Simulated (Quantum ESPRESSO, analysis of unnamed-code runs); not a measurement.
# Vibrations at H_C in MgB2C2 (Pnnm) from displaced atoms (Quantum ESPRESSO), part 2 of 2

Aim: the highest vibrational modes at H_C in MgB2C2 (Pnnm), charge 0, from forces under small displacements. Model: a cell of 60 host atoms with 1 C taken out and 1 H put in.

Quantum ESPRESSO 7.5; Quantum ESPRESSO plane-wave DFT, LDA, GBRV 1.5 LDA potentials; relaxation and finite-displacement force constants of a defect supercell.

So far: The starting structure; Relaxation.

**3. Displaced atoms**

Level of this step: Quantum ESPRESSO plane-wave DFT, LDA, GBRV 1.5 LDA potentials; single point of a defect supercell with one atom displaced (Quantum ESPRESSO).

Forces at +u and −u give one row of force constants by a central difference; the threshold is tighter, since small differences of forces are read.

3 atoms, the light atom and those nearest to it (Mg22, B28 and H34) are moved by ±0.015 Å along x, y and z, one at a time: 18 runs. The first:

File pw.in:

```
&CONTROL
  calculation = 'scf'
  prefix = 'pwscf'
  outdir = './tmp'
  pseudo_dir = './pseudo'
  tprnfor = .true.
  disk_io = 'low'
/
&SYSTEM
  ibrav = 0
  nat = 60
  ntyp = 4
  ecutwfc = 45
  ecutrho = 360
  nbnd = 151
  occupations = 'smearing'
  smearing = 'fd'
  degauss = 0.00073499
  nspin = 2
  starting_magnetization(1) = 0.05
  starting_magnetization(2) = 0.1667
  starting_magnetization(3) = 0.125
  starting_magnetization(4) = 0.5
  tot_magnetization = 1
  nosym = .true.
/
&ELECTRONS
  conv_thr = 1d-09
  electron_maxstep = 100
  mixing_beta = 0.3
  startingpot = 'file'
  startingwfc = 'file'
/
ATOMIC_SPECIES
Mg    24.3050 mg_lda_v1.4.uspp.F.UPF
B     10.8100 b_lda_v1.4.uspp.F.UPF
C     12.0110 c_lda_v1.2.uspp.F.UPF
H      1.0080 h_lda_v1.4.uspp.F.UPF
CELL_PARAMETERS angstrom
   4.5850604270    7.0617705652    0.0000000000
  -4.5850604270    7.0617705652    0.0000000000
   0.0000000000    0.0000000000    8.2394212270
ATOMIC_POSITIONS angstrom
Mg    -2.2928702408    3.5288499296    1.3766439756
Mg     2.2748136511    3.5298440890    1.3812176706
[... 21 atom lines left out ...]
Mg     0.0226602115    7.0724643940    2.7562269679
[... 3 atom lines left out ...]
B      0.4906246496    9.1346095138    4.1193372522
B     -1.9085389393    8.5087325492    2.5518560475
[... 4 atom lines left out ...]
H     -0.4183312977    9.9860602167    4.1176732482
[... 9 atom lines left out ...]
Mg     0.0279830721    7.0741599829    5.4814410172
[... 4 atom lines left out ...]
B     -1.9015781424    8.5282011087    5.6833055374
[... 10 atom lines left out ...]
C      1.2447139883    9.0181256173    5.4939366236
K_POINTS gamma
```

Command:

```bash
OMP_NUM_THREADS=1 mpirun -n 4 pw.x -in pw.in > pw.out
```

Output:

```text
[shortened: banners, details of potentials and solvers, and blank lines are left out]
[banner, memory and clock lines left out]
     gamma-point specific algorithms are used
     one sub-group per band group will be used
     bravais-lattice index     =            0
     lattice parameter (alat)  =      15.9109  a.u.
     unit-cell volume          =    3600.6588 (a.u.)^3
     number of atoms/cell      =           60
     number of atomic types    =            4
     number of electrons       =       285.00 (up: 143.00, down: 142.00)
     number of Kohn-Sham states=          151
     kinetic-energy cutoff     =      45.0000  Ry
     charge density cutoff     =     360.0000  Ry
     scf convergence threshold =      1.0E-09
     mixing beta               =       0.3000
     number of iterations used =            8  plain     mixing
     Exchange-correlation=  SLA  PZ   NOGX NOGC
                           (   1   1   0   0   0   0   0)
     crystal axes: (cart. coord. in units of alat)
[...]
total energy              =   -1920.78927272 Ry
     estimated scf accuracy    <       0.13278197 Ry
     total magnetization       =     1.00 Bohr mag/cell
[...]
iteration # 13     ecut=    45.00 Ry     beta= 0.30
[...]
k = 0.0000 0.0000 0.0000 (  9170 PWs)   bands (ev):
   -66.6877 -66.5287 -66.5237 -66.4535 -66.4419 -66.4368 -66.4249 -66.4156
[...]
k = 0.0000 0.0000 0.0000 (  9170 PWs)   bands (ev):
   -66.6880 -66.5281 -66.5232 -66.4535 -66.4416 -66.4365 -66.4243 -66.4155
[...]
the spin up/dw Fermi energies are     9.2066    8.5944 ev
!    total energy              =   -1920.77157647 Ry
     estimated scf accuracy    <          4.4E-10 Ry
[...]
total magnetization       =     1.00 Bohr mag/cell
     absolute magnetization    =     1.14 Bohr mag/cell
     convergence has been achieved in  13 iterations
     Forces acting on atoms (cartesian axes, Ry/au):
     atom    1 type  1   force =    -0.00004797   -0.00011154    0.00003205
[...]
Total force =     0.004752     Total SCF correction =     0.000068
```

Force on H34 when it is itself moved (eV/Å):

| move | Fx | Fy | Fz |
| --- | --- | --- | --- |
| −x | 0.1724 | -0.1171 | 0.0038 |
| +x | -0.1800 | 0.1254 | 0.0032 |
| −y | -0.1267 | 0.1257 | 0.0034 |
| +y | 0.1157 | -0.1211 | 0.0036 |
| −z | -0.0009 | -0.0005 | 0.0365 |
| +z | -0.0015 | -0.0003 | -0.0295 |

**4. The modes**

The force constants among the moved atoms are symmetrised, corrected on the diagonal by the sum over all atoms, weighted by the masses and diagonalised.

Frequencies (cm⁻¹): 191, 330, 344, 486, 595, 725, 769, 928, 2280.

The highest, neighbours within 1.3 cm⁻¹ together:

| mode (cm⁻¹) | modes | mostly on | share |
| --- | --- | --- | --- |
| 2280 | 1 | H34 | 0.94 |
| 928 | 1 | B28 | 0.80 |
| 769 | 1 | H34 | 0.62 |
| 725 | 1 | H34 | 0.80 |
| 595 | 1 | B28 | 0.83 |
| 486 | 1 | B28 | 0.74 |
| 344 | 1 | Mg22 | 1.00 |
| 330 | 1 | Mg22 | 1.00 |

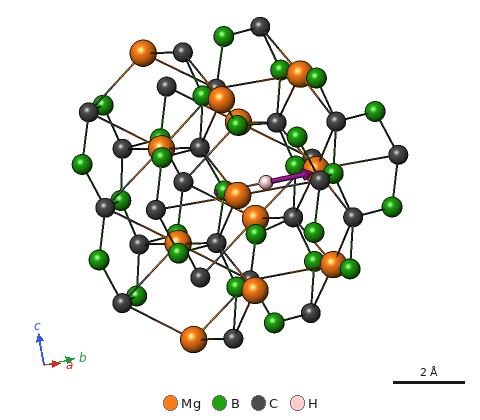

Displacements in the mode at 2280 cm⁻¹; arrows are exaggerated.

With one mass changed (modes that lie mostly on that atom and can be followed):

| atom | new mass (u) | mode (cm⁻¹) | with the new mass (cm⁻¹) | old over new |
| --- | --- | --- | --- | --- |
| H34 | 2.014 | 2280 | 1662 | 1.372 |
| H34 | 2.014 | 725 | 528 | 1.371 |

**5. Outcome**

```json
{
  "atoms displaced": "3",
  "highest modes": "2280, 928, 769, 725 cm⁻¹",
  "highest mode lies on": "H34, share 0.94"
}
```

The highest mode lies at 2280 cm⁻¹, with a share of 0.94 on H34. In the relaxed cell the nearest neighbours of H34 are B28 at 1.25 Å, Mg22 at 1.99 Å and B26 at 2.16 Å. Whether the electrons beyond those of H⁺ bind to the hydrogen or fill the cell's lowest conduction state wasn't tested here. A mass of 2.01 u on H34 moves the 2280 cm⁻¹ mode to 1662 cm⁻¹, a ratio of 1.372 against 1.414 for the atom alone on a fixed wall. The host's spectrum isn't part of this session; modes inside it are discrete here only because the other atoms are held. Limits: harmonic modes at zero temperature, one cell at the zone centre, and LDA's own bond lengths, which move frequencies by a few per cent; hydrogen in a bridge or a short hydrogen bond is strongly anharmonic, and modes on the outer displaced atoms depend on the cut.

[Logs are printed without paths, hosts, clocks, repeated set-up lines and the standing remarks that a program may print on its own settings, such as how far it seeks lower states.]

[Hosts, paths, dates, database ids (printed as entryN), source tags and the programs' standing remarks are cut or masked in the printed files.]
